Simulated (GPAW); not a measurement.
**Optical response of Rb**

Aim: the dielectric function of Rb, and the optical constants that follow from it. The cell comes from an older database entry, whose edges can differ from later determinations, mostly by under a per cent.

Calculated with GPAW 26.7.0; DFT, PBE, plane-wave PAW (GPAW data sets), scalar-relativistic, RPA, optical limit.

The database entry behind the starting cell lists a temperature near 78 K, so it need not match the best structure at ambient conditions.

### Step 1. The structure

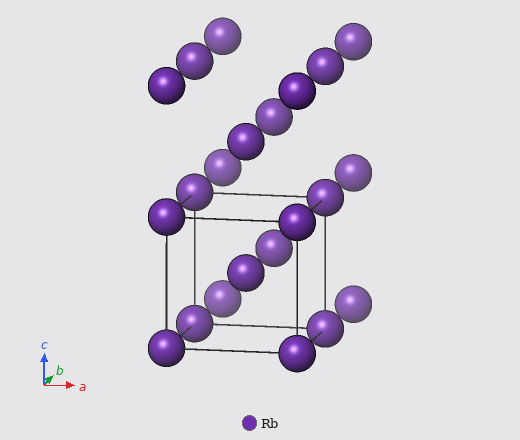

The cell as given, slightly off an axis (rubidium purple). 1×2×2 cells are drawn. This picture shows the conventional cell, with its axes. Some periodic images of atoms are drawn too.

### Step 2. Ground state

The self-consistent density comes first; it also tells whether there is a gap, which decides the occupations and the need for a Drude term.

This step: DFT, PBE, plane-wave PAW (GPAW data sets), scalar-relativistic, ground state (GPAW 26.7.0).

Contents of gs.py:

```python
from ase import Atoms
from ase.dft.bandgap import bandgap
from gpaw import GPAW, PW, FermiDirac

atoms = Atoms(['Rb'],
              cell=[[-2.802500000000, 2.802500000000, 2.802500000000],
                    [2.802500000000, -2.802500000000, 2.802500000000],
                    [2.802500000000, 2.802500000000, -2.802500000000]],
              scaled_positions=[[0.000000000000, 0.000000000000, 0.000000000000]],
              pbc=[True, True, True])
atoms.calc = GPAW(mode=PW(500), xc='PBE', kpts={'size': (6, 6, 6), 'gamma': True},
                  occupations=FermiDirac(0.05), maxiter=150, txt='gs.txt')
print('energy (eV)', atoms.get_potential_energy())
print('Fermi level (eV)', atoms.calc.get_fermi_level())
print('valence electrons', atoms.calc.get_number_of_electrons())
print('gap (eV)', bandgap(atoms.calc, output=None)[0])
print('direct gap (eV)', bandgap(atoms.calc, direct=True, output=None)[0])
atoms.calc.write('gs.gpw')
```

Run with:

```
$ OMP_NUM_THREADS=1 python gs.py
```

Numbers of over 12 decimals in the logs are rounded to 6 here.

The log of the run:

```text
__  _  _
 | _ |_)|_||  |
 |__||  | ||/\| - 26.7.0

Versions:
  Python: 3.12.14
  ASE:    3.29.0
  Numpy:  2.5.5
  Scipy:  1.18.1
  Libxc:  7.0.0

Input parameters:
  mode=PW(ecut=500.0),
  kpts=MonkhorstPack(size=(6, 6, 6), gamma=True),
  maxiter=150,
  occupations=Occupations(name='fermi-dirac', width=0.05, fixmagmom=False),
  xc=XC(name='PBE')

Diagonalizing LCAO Hamiltonian
Converting LCAO to pw mode

       Rb

Atoms  # Å, Bohr magnetons
|   | symbol |        x |        y |        z |    initial magnetic moments |
| 0 |     Rb | 0.000000 | 0.000000 | 0.000000 | ( 0.0000,  0.0000,  0.0000) |

Unit cell  # Å
| periodic |         x |         y |         z |  lengths |     angles |
|      yes | -2.802500 |  2.802500 |  2.802500 | 4.854072 | 109.471221 |
|      yes |  2.802500 | -2.802500 |  2.802500 | 4.854072 | 109.471221 |
|      yes |  2.802500 |  2.802500 | -2.802500 | 4.854072 | 109.471221 |

Number of symmetries: 48
Symmetry operations  # r_c * U_cc + t_c -> r_c
|    | kind |            matrix            |
|  0 |  σ   |  1, 1, 1,  0, 0,-1,  0,-1, 0 |
|  1 |  C4  |  1, 1, 1,  0, 0,-1, -1, 0, 0 |
|  2 |  C2  |  1, 1, 1,  0,-1, 0,  0, 0,-1 |
|  3 |  S6  |  1, 1, 1,  0,-1, 0, -1, 0, 0 |
|  4 |  S6  |  1, 1, 1, -1, 0, 0,  0, 0,-1 |
|  5 |  C4  |  1, 1, 1, -1, 0, 0,  0,-1, 0 |
|  6 |  E   |  1, 0, 0,  0, 1, 0,  0, 0, 1 |
|  7 |  σ   |  1, 0, 0,  0, 1, 0, -1,-1,-1 |
|  8 |  σ   |  1, 0, 0,  0, 0, 1,  0, 1, 0 |
|  9 |  C3  |  1, 0, 0,  0, 0, 1, -1,-1,-1 |
| 10 |  C3  |  1, 0, 0, -1,-1,-1,  0, 1, 0 |
| 11 |  σ   |  1, 0, 0, -1,-1,-1,  0, 0, 1 |
| 12 |  σ   |  0, 1, 0,  1, 0, 0,  0, 0, 1 |
| 13 |  C2  |  0, 1, 0,  1, 0, 0, -1,-1,-1 |
| 14 |  C3  |  0, 1, 0,  0, 0, 1,  1, 0, 0 |
| 15 |  S4  |  0, 1, 0,  0, 0, 1, -1,-1,-1 |
| 16 |  S4  |  0, 1, 0, -1,-1,-1,  1, 0, 0 |
| 17 |  C3  |  0, 1, 0, -1,-1,-1,  0, 0, 1 |
| 18 |  C3  |  0, 0, 1,  1, 0, 0,  0, 1, 0 |
| 19 |  S4  |  0, 0, 1,  1, 0, 0, -1,-1,-1 |
| 20 |  σ   |  0, 0, 1,  0, 1, 0,  1, 0, 0 |
| 21 |  C3  |  0, 0, 1,  0, 1, 0, -1,-1,-1 |
| 22 |  C2  |  0, 0, 1, -1,-1,-1,  1, 0, 0 |
| 23 |  S4  |  0, 0, 1, -1,-1,-1,  0, 1, 0 |
| 24 |  C4  |  0, 0,-1,  1, 1, 1,  0,-1, 0 |
| 25 |  σ   |  0, 0,-1,  1, 1, 1, -1, 0, 0 |
| 26 |  S6  |  0, 0,-1,  0,-1, 0,  1, 1, 1 |
| 27 |  C2  |  0, 0,-1,  0,-1, 0, -1, 0, 0 |
| 28 |  C4  |  0, 0,-1, -1, 0, 0,  1, 1, 1 |
| 29 |  S6  |  0, 0,-1, -1, 0, 0,  0,-1, 0 |
| 30 |  S6  |  0,-1, 0,  1, 1, 1,  0, 0,-1 |
| 31 |  C4  |  0,-1, 0,  1, 1, 1, -1, 0, 0 |
| 32 |  C4  |  0,-1, 0,  0, 0,-1,  1, 1, 1 |
| 33 |  S6  |  0,-1, 0,  0, 0,-1, -1, 0, 0 |
| 34 |  σ   |  0,-1, 0, -1, 0, 0,  1, 1, 1 |
| 35 |  C2  |  0,-1, 0, -1, 0, 0,  0, 0,-1 |
| 36 |  C2  | -1, 0, 0,  1, 1, 1,  0, 0,-1 |
| 37 |  S6  | -1, 0, 0,  1, 1, 1,  0,-1, 0 |
| 38 |  S6  | -1, 0, 0,  0, 0,-1,  1, 1, 1 |
| 39 |  C2  | -1, 0, 0,  0, 0,-1,  0,-1, 0 |
| 40 |  C2  | -1, 0, 0,  0,-1, 0,  1, 1, 1 |
| 41 |  i   | -1, 0, 0,  0,-1, 0,  0, 0,-1 |
| 42 |  S4  | -1,-1,-1,  1, 0, 0,  0, 1, 0 |
| 43 |  C3  | -1,-1,-1,  1, 0, 0,  0, 0, 1 |
| 44 |  C3  | -1,-1,-1,  0, 1, 0,  1, 0, 0 |
| 45 |  σ   | -1,-1,-1,  0, 1, 0,  0, 0, 1 |
| 46 |  S4  | -1,-1,-1,  0, 0, 1,  1, 0, 0 |
| 47 |  C2  | -1,-1,-1,  0, 0, 1,  0, 1, 0 |

BZ-sampling:
  Number of BZ points: 216
  Number of IBZ points: 16

  Monkhorst-Pack size: [6, 6, 6]
  Monkhorst-Pack shift: [0.083333, 0.083333, 0.083333]

K-points  # in reciprocal-cell coordinates
|     |                                coordinates |     weight |
|   0 | (  0.00000000,   0.00000000,   0.00000000) | 0.00462963 |
|   1 | (  0.16666667,   0.00000000,   0.00000000) | 0.05555556 |
|   2 | (  0.16666667,   0.16666667,  -0.16666667) | 0.02777778 |
|   3 | (  0.33333333,   0.00000000,  -0.16666667) | 0.11111111 |
|   4 | (  0.33333333,   0.00000000,   0.00000000) | 0.05555556 |
|   5 | (  0.33333333,   0.16666667,  -0.16666667) | 0.11111111 |
|   6 | (  0.33333333,   0.33333333,  -0.33333333) | 0.02777778 |
|   7 | (  0.33333333,   0.33333333,   0.16666667) | 0.05555556 |
|   8 | (  0.33333333,   0.33333333,   0.33333333) | 0.03703704 |
|   9 | (  0.50000000,   0.16666667,   0.16666667) | 0.03703704 |
| ... |                                            |            |
|  15 | (  0.50000000,   0.50000000,   0.50000000) | 0.00462963 |

Plane wave coefficients: 2254
Cutoff: 500.0 eV

Spin-components: 1 (collinear spins)
Bands:           5
Projectors:      5
Spin-degeneracy: 2
Datatype:        complex128

Parallelization:
  kpt:    1
  domain: 1
  band:   1

Density:
  Valence electrons: 9.0
  Components: 1
  Grid points: [27 27 27]
  Charge: 0.0  # |e|

Potential:
  Grid points: [27 27 27]

species:
  Rb:
    name:    Rubidium
    id:
    Z:       37.0
    valence: 9
    core:    28
    charge:  0.0  # [|e|]
    compensation charges:
      type: gauss
      rc: 0.38  # [Å]
      lmax: 2
    cutoffs:
      filter: 2.43  # [Å]
      core: 1.99  # [Å]
    projectors
    | kind |    occ | energy [eV] | rcut [Å] |
    |   4s |  2.000 |     -31.879 |    1.376 |
    |   5s |  1.000 |      -2.231 |    1.376 |
    |   4p |  6.000 |     -15.966 |    1.270 |
    |    p |        |      11.245 |    1.270 |
    |    d |        |       0.000 |    1.217 |

    Using partial waves for Rb as LCAO basis

Reference energy: -81103.352423  # eV

eigensolver:
  PPCG
  Converge bands: occupied
  niter=2

density mixing:
  MSR1-Mixer
  Pratt-step length: 0.05
  Maximum mixing coefficient: 0.75
  Old densities: 10
  SVD Regularization: 0.005
  Good broyden scale: 1.0
  Trust region scale: 1.0
  Backstep threshold: 4.0
  History deletion threshold: 6.0
  Fourier metric: weight=20.0, sigma=0.015

occupation numbers:
  Fermi-Dirac:
    width: 0.0500  # eV

poisson solver:
  ecut: 4000.0  # eV

xc functional:
  name: PBE with 2 nearest neighbor stencil

convergence criteria:
- Maximum [total energy] change in last 3 cyles: 0.0005 eV / valence electron
- Maximum integral of absolute [dens]ity change: 0.0001 electrons / valence electron
- Maximum integral of absolute [eigenst]ate change: 4e-08 eV^2 / valence electron
maximum number of iterations: 150

SCF iterations
|iter     |      energy | eigst |  dens |
|iter:   1||   -1.033891 | -0.79 |       |
|iter:   2||   -1.013831 | -2.53 | -1.29 |
|iter:   3||   -0.889273 | -1.89 | -1.32 |
|iter:   4||   -0.887521 | -3.11 | -1.80 |
|iter:   5||   -0.888028c| -4.23 | -2.11 |
|iter:   6||   -0.888030c| -6.12 | -3.36 |
|iter:   7||   -0.888031c| -7.30 | -3.69 |
|iter:   8||   -0.888031c| -7.89c| -4.91c|

Converged in 8 steps
SCF loop duration: 3.340 s (0.418 s/step)
Energy contributions relative to reference atoms: (reference = -81103.352423)

Energy contributions:
  Kinetic:           1.402576
  Coulomb:          -1.151201
  Zero:             -0.020453
  External:          0.000000
  Xc:               -1.111060
  Entropy:          -0.015784
  Spinorbit:         0.000000
  ----------------------------
  Free energy:      -0.895923
  Extrapolated:     -0.888031

dipole moment: (-10.734543, -10.734543, -10.734543)  # |e|*Ang

Fermi level: 1.313
Eigenvalues  # (at kpt = [0.000, 0.000, 0.000])
| band index |      eig [eV] | occ [0-2] |
|          0 |       -27.576 |     2.000 |
|          1 |       -11.630 |     2.000 |
|          2 |       -11.630 |     2.000 |
|          3 |       -11.630 |     2.000 |
|          4 |        -0.717 |     2.000 |

No gap
No difference between direct/indirect transitions

--- standard output ---
energy (eV) -0.888031
Fermi level (eV) 1.313297
valence electrons 9.0
gap (eV) 0.0
direct gap (eV) 0.0
```

The job ended after 4.7 s (1 thread of Arm Neoverse V1, shared host; peak memory 0.14 GiB).

Read-outs, printed or worked out from the files:

- energy: -0.8880 eV
- Fermi energy: 1.313 eV
- electrons: 9

There are states at the Fermi level within the smearing, so the occupations stay smeared and the carriers get a Drude term.

### Step 3. Bands for the response

The response needs many more empty bands than the density does.

This step: DFT, PBE, plane-wave PAW (GPAW data sets), scalar-relativistic, bands at fixed density (GPAW 26.7.0).

Contents of nscf.py:

```python
from ase.dft.bandgap import bandgap
from gpaw import GPAW, FermiDirac

calc = GPAW('gs.gpw').fixed_density(kpts={'size': (11, 11, 11), 'gamma': True}, nbands=75, convergence={'bands': 69},
                                    occupations=FermiDirac(0.05), txt='nscf.txt')
print('gap (eV)', bandgap(calc, output=None)[0])
print('direct gap (eV)', bandgap(calc, direct=True, output=None)[0])
print('top band over the Fermi level (eV)', min(calc.get_eigenvalues(kpt=k)[68] for k in range(len(calc.get_ibz_k_points()))) - calc.get_fermi_level())
calc.write('full.gpw', mode='all')
```

Run with:

```
$ OMP_NUM_THREADS=1 python nscf.py
```

The log of the run:

```text
Diagonalizing LCAO Hamiltonian
Converting LCAO to pw mode
convergence criteria:
- Maximum integral of absolute [eigenst]ate change: 4e-08 eV^2 / valence electron
maximum number of iterations: 150

SCF iterations
|iter     |      energy | eigst |  dens |
|iter:   1||             | +4.36 |       |
|iter:   2||             | +3.12 |       |
|iter:   3||             | +2.01 |       |
|iter:   4||             | +1.02 |       |
|iter:   5||             | +0.32 |       |
|iter:   6||             | -0.26 |       |
|iter:   7||             | -0.85 |       |
|iter:   8||             | -1.34 |       |
|iter:   9||             | -1.86 |       |
|iter:  10||             | -2.35 |       |
|iter:  11||             | -2.80 |       |
|iter:  12||             | -3.29 |       |
|iter:  13||             | -3.83 |       |
|iter:  14||             | -4.29 |       |
|iter:  15||             | -4.72 |       |
|iter:  16||             | -5.23 |       |
|iter:  17||             | -5.62 |       |
|iter:  18||             | -6.11 |       |
|iter:  19||             | -6.48 |       |
|iter:  20||             | -6.88 |       |
|iter:  21||             | -7.21 |       |
|iter:  22||             | -7.51c|       |
SCF steps: 22
  __  _  _
 | _ |_)|_||  |
 |__||  | ||/\| - 26.7.0

Versions:
  Python: 3.12.14
  ASE:    3.29.0
  Numpy:  2.5.5
  Scipy:  1.18.1
  Libxc:  7.0.0

Input parameters:
  mode=PW(ecut=500.0),
  convergence={'bands': 69},
  gpts=array([27, 27, 27]),
  kpts=MonkhorstPack(size=(11, 11, 11), gamma=True),
  maxiter=150,
  nbands=75,
  occupations=Occupations(name='fermi-dirac', width=0.05, fixmagmom=False),
  parallel={},
  xc=XC(name='PBE')

--- standard output ---
gap (eV) 0.0
direct gap (eV) 0.0
top band over the Fermi level (eV) 40.240024
```

The job ended after 6.4 min (1 thread; peak memory 0.31 GiB).

### Step 4. Dielectric function, RPA

Local fields let the induced charge screen the field inside the cell, which as a rule lowers ε, most along directions where the density is uneven.

This step: DFT, PBE, plane-wave PAW (GPAW data sets), scalar-relativistic, RPA, optical limit (GPAW 26.7.0).

Contents of df.py:

```python
from gpaw.response.df import DielectricFunction

df = DielectricFunction('full.gpw', frequencies={'type': 'nonlinear', 'domega0': 0.03, 'omega2': 8},
                        ecut=50,
                        eta=0.15,
                        nbands=69,
                        rate=0.05,
                        txt='df.txt')
for direction in ['x']:
    df.get_dielectric_function(xc='RPA', direction=direction, filename=f'df_{direction}.csv')
```

Run with:

```
$ OMP_NUM_THREADS=1 python df.py
```

The log of the run:

```text
Using integrator: PointIntegrator
NonLinearFrequencyDescriptor(from 0.000 to 73.623 eV, 511 points)
Nonperiodic BCs:  [False False False]
Using integrator: PointIntegrator
NonLinearFrequencyDescriptor(from 0.000 to 73.623 eV, 511 points)
Nonperiodic BCs:  [False False False]
Using integrator: PointIntegrator

Calculating chi0 body with:
    Ground state adapter containing:
    Number of spins: 1
    Number of kpoints: 1331
    Number of irreducible kpoints: 56
    Number of completely occupied states: 4
    Number of partially occupied states: 5

    Linear response parametrization:
    q_c: [0.0, 0.0, 0.0]
    Number of frequency points: 511
    Planewave cutoff: 50.0
    Number of bands: 69
    Number of planewaves: 79
    Broadening (eta): 0.15

Integrating chi0 body.

Symmetries of q_c:
    Direct symmetries (Uq -> q): 48
    Indirect symmetries (TUq -> q): 0
In total 48 allowed symmetries.

56 groups of equivalent kpoints. 95.792637% reduction.

Integral kind: spectral function

Calculating chi0 optical extensions with:
    Ground state adapter containing:
    Number of spins: 1
    Number of kpoints: 1331
    Number of irreducible kpoints: 56
    Number of completely occupied states: 4
    Number of partially occupied states: 5

    Linear response parametrization:
    Number of frequency points: 511
    Planewave cutoff: 50.0
    Number of bands: 69
    Number of planewaves: 79
    Broadening (eta): 0.15
Integrating chi0 head and wings.

Symmetries of q_c:
    Direct symmetries (Uq -> q): 48
    Indirect symmetries (TUq -> q): 0
In total 48 allowed symmetries.

56 groups of equivalent kpoints. 95.792637% reduction.

Integral kind: spectral function wings

Calculating drude chi0 with:
    Number of frequency points:511
    Plasma frequency decay rate: 0.05 eV

    Ground state adapter containing:
    Number of spins: 1
    Number of kpoints: 1331
    Number of irreducible kpoints: 56
    Number of completely occupied states: 4
    Number of partially occupied states: 5

Symmetries of q_c:
    Direct symmetries (Uq -> q): 48
    Indirect symmetries (TUq -> q): 0
In total 48 allowed symmetries.

56 groups of equivalent kpoints. 95.792637% reduction.

Integral kind: intraband
Plasma frequency:
[[3.42+0.j 0.  +0.j 0.  +0.j]
 [0.  +0.j 3.42+0.j 0.  -0.j]
 [0.  +0.j 0.  -0.j 3.42+0.j]]
```

The job ended after 24 s (1 thread; peak memory 0.35 GiB).

Read-outs, printed or worked out from the files:

```
centre of weight of the strongest loss peak in the window : 3.187 eV
```

The Im ε, E ∥ x has structure finer than the step of the table below, so its rows give means over 0.5 eV, whole bins alone (the curve runs from 0.305 to 14.0 eV). Peaks (eV: height): 1.45: 1.34, 13.25: 0.204.

Sum at mesh points, not converged in k. Table of Im ε, E ∥ x by photon energy; means over each step:

```csv
photon energy (eV),"Im ε, E ∥ x"
1.0,1.74
1.5,1.08
2.0,0.625
2.5,0.355
3.0,0.229
3.5,0.178
4.0,0.127
4.5,0.186
5.0,0.174
5.5,0.194
6.0,0.147
6.5,0.188
7.0,0.151
7.5,0.136
8.0,0.110
8.5,0.0795
9.0,0.0548
9.5,0.0503
10.0,0.0325
10.5,0.0371
11.0,0.0283
11.5,0.0232
12.0,0.0243
12.5,0.0368
13.0,0.127
13.5,0.176
```

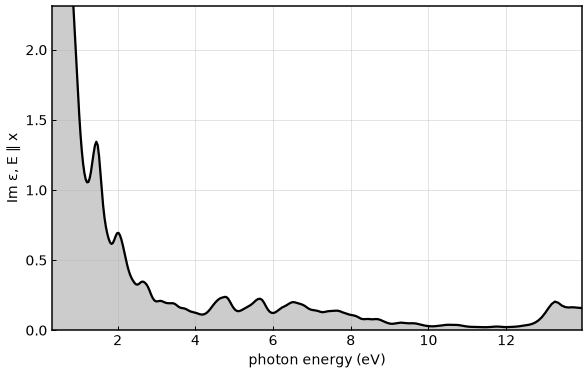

Im ε, E ∥ x, plotted against photon energy. Below 1 eV the curve runs off the scale.

Values under 1 per cm are given as 1; sum at mesh points, not converged in k. Absorption coefficient, E ∥ x against photon energy:

```csv
photon energy (eV),"absorption coefficient, E ∥ x (1/cm)"
1,3.2e5
2,2.7e5
3,1.4e5
4,36336
5,46198
6,40429
7,54186
8,45667
9,21902
10,14593
11,14040
12,12616
13,69526
```

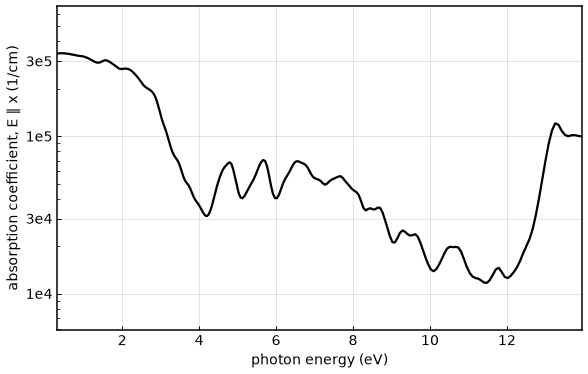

Absorption coefficient, E ∥ x against photon energy.

The Im ε, E ∥ x has structure finer than the step of the table below, so its rows give means over 1 eV, whole bins alone (the curve runs from 0.305 to 14.0 eV). Peaks (eV: height): without local fields 1.5: 1.39; with local fields 1.5: 1.34, 13.3: 0.204.

Sum at mesh points, not converged in k. Table of Im ε, E ∥ x by photon energy; means over each step:

```csv
photon energy (eV),without local fields,with local fields
1,2.53,2.51
2,0.664,0.639
3,0.262,0.247
4,0.148,0.142
5,0.186,0.186
6,0.173,0.173
7,0.131,0.157
8,0.0630,0.110
9,0.0292,0.0601
10,0.0227,0.0373
11,0.0231,0.0294
12,0.0314,0.0257
13,0.205,0.121
```

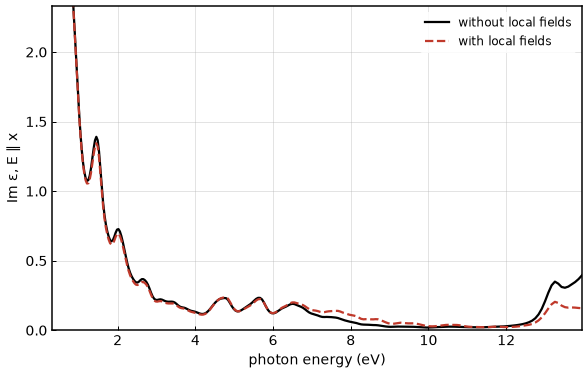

Im ε, E ∥ x against photon energy. Below 1 eV the curve runs off the scale.

Sum at mesh points, not converged in k. Table of reflectivity at normal incidence, E ∥ x by photon energy; read off at these points:

```
photon energy (eV)  reflectivity at normal incidence, E ∥ x (%)
                 1                                         91.3
                 2                                         68.5
                 3                                         46.4
                 4                                         3.41
                 5                                        0.958
                 6                                        0.248
                 7                                        0.213
                 8                                        0.100
                 9                                       0.0148
                10                                       0.0334
                11                                       0.0898
                12                                        0.214
                13                                        0.606
```

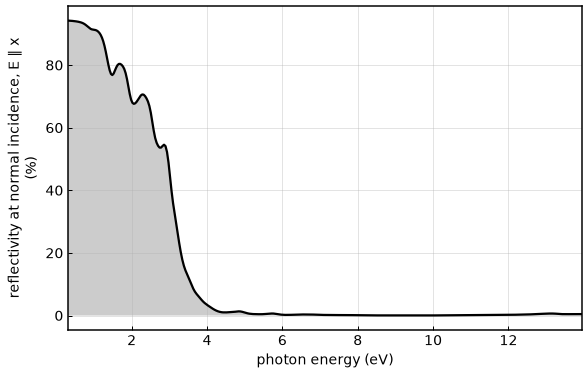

Reflectivity at normal incidence, E ∥ x against photon energy.

The loss function −Im 1/ε at q → 0, E ∥ x has structure finer than the step of the table below, so its rows give means over 1 eV, whole bins alone (the curve runs from 0.305 to 14.0 eV). Peaks (eV: height): 3.2: 4.92.

Sum at mesh points, not converged in k. The loss function −Im 1/ε at q → 0, E ∥ x by energy loss; means over each step:

```csv
energy loss (eV),"loss function −Im 1/ε at q → 0, E ∥ x"
1,0.0250
2,0.205
3,2.58
4,0.738
5,0.318
6,0.224
7,0.185
8,0.120
9,0.0593
10,0.0326
11,0.0232
12,0.0176
13,0.0712
```

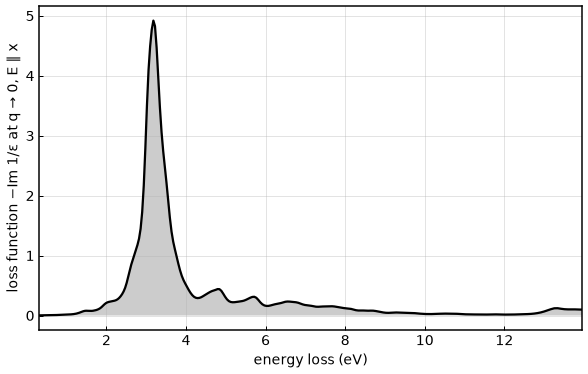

Loss function −Im 1/ε at q → 0, E ∥ x, plotted against energy loss.

Optical constants at common wavelengths, from n + ik = √ε:

```csv
wavelength (nm),n,k,R (%),1/α
1064,0.21,2.612,89.9,32 nm
800,0.30,1.933,78.1,33 nm
633,0.25,1.348,70.3,37 nm
532,0.19,1.050,70.4,40 nm
450,0.23,0.693,53.7,52 nm
308,0.71,0.087,3.2,282 nm
193,0.97,0.099,0.3,155 nm
```

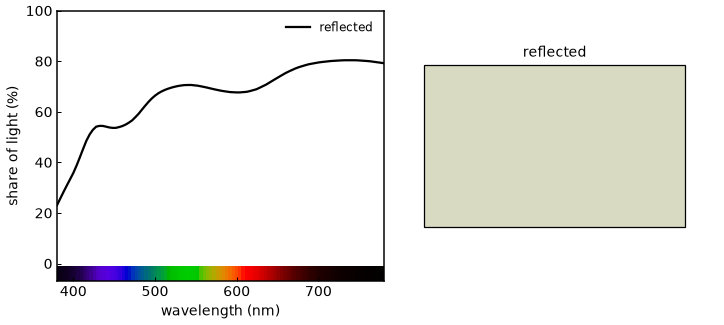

Light reflected across the visible range, with the colour that it makes of daylight (sRGB).

A polished face would reflect 69 % of daylight and look faintly yellow-green (CIE x = 0.328, y = 0.357 under D65).

### Step 5. Results

```json
{
  "centre of weight of the strongest loss peak in the window, first axis": "3.19 eV"
}
```

In words: At this level (PBE, RPA) Rb is a metal. The mesh is too coarse to trust the carriers' weight, the reflectivity or the colour to better than tens of per cent. A polished face would reflect 69 % of daylight and look faintly yellow-green (CIE x = 0.328, y = 0.357 under D65). The carriers' damping of 0.05 eV is typed, not computed; it shapes the response at the lowest energies. GPAW's carrier term has the form −ωp²/(ω + i·rate)², which damps like twice the rate and fails at low energy, so the curves leave the lowest energies out. The sum runs over mesh points 0.14 Å⁻¹ apart with no interpolation, so peaks are partly noise of the mesh, and the Drude plasma energy, a sum over the Fermi surface, isn't converged.

[Machine, clock and banner lines and Python warnings are left out of the logs.]

[Logs are printed without paths, hosts, clocks, repeated set-up lines and the standing remarks that a program may print on its own settings, such as how far it seeks lower states.]

[Hosts, paths, dates, database ids (printed as entryN), source tags and the programs' standing remarks are cut or masked in the printed files.]
